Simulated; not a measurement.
# Charge states of Sr_i in SrCl₂

A Sr interstitial, placed in a void with 8 neighbours (Sr_i) in SrCl₂ (Fm3̄m), in a supercell of 54 atoms. The total energies were computed with r²SCAN, at geometries from PBEsol. Formation energies are given under Sr-rich conditions. The solid line is the lowest formation energy, dotted lines continue each charge state, and the slope is the charge.

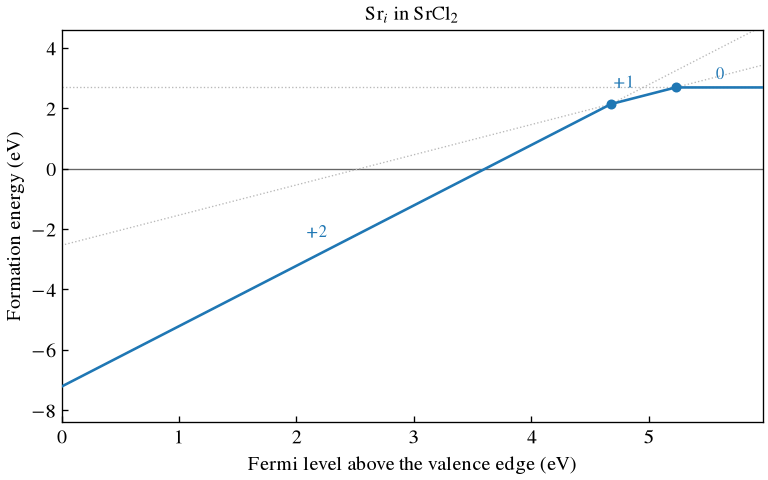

As the Fermi level rises through the gap, the lowest state goes +2 → +1 → 0. The transition levels are ε(+2/+1) = 4.68 eV and ε(+1/0) = 5.23 eV, counted from the valence edge. The formation energy is negative below about 3.6 eV; the crystal would take up the defect until the Fermi level leaves that range.

Charge states from +2 to −1 were run. In charge state −1 carriers would sit in a band of the host, so it is left out. Only this site was run; in some charge states another one may be lower. The corrections for finite cell size reach 1.30 eV. The gap is 5.97 eV in r²SCAN, as a rule still less than the measured one. Compounds other than the host aren't considered in these limits.

Measured cost of this study's runs, whether or not they are used above, all on 4 threads of Arm Neoverse V2, shared host:

| run | level | formula | atoms | charge | k-mesh | cutoff | wall time |
| --- | --- | --- | --- | --- | --- | --- | --- |
| SCF and fields at the nuclei | r2SCAN, spin-polarised | Sr19Cl36 | 55 | -1 | 1×1×1 | 500 eV | 2.8 min |
| SCF | r2SCAN | Sr19Cl36 | 55 | 0 | 1×1×1 | 500 eV | 1.8 min |
| SCF and fields at the nuclei | r2SCAN, spin-polarised | Sr19Cl36 | 55 | +1 | 1×1×1 | 500 eV | 2.5 min |
| SCF | r2SCAN | Sr19Cl36 | 55 | +2 | 1×1×1 | 500 eV | 46 s |
| SCF and fields at the nuclei | r2SCAN, spin-polarised | Sr19Cl36 | 55 | 0 | 1×1×1 | 500 eV | 2.6 min |
| SCF and bands | r2SCAN | SrCl2 | 3 | 0 | 2×3×3 | 500 eV | 5.8 s |
| place-levels (post-processing) | r2SCAN | Sr19Cl36 | 55 | 0 | – | – | 0.27 s |

Each time is that of one step. Some steps read the files of earlier runs, which need not all be listed here.
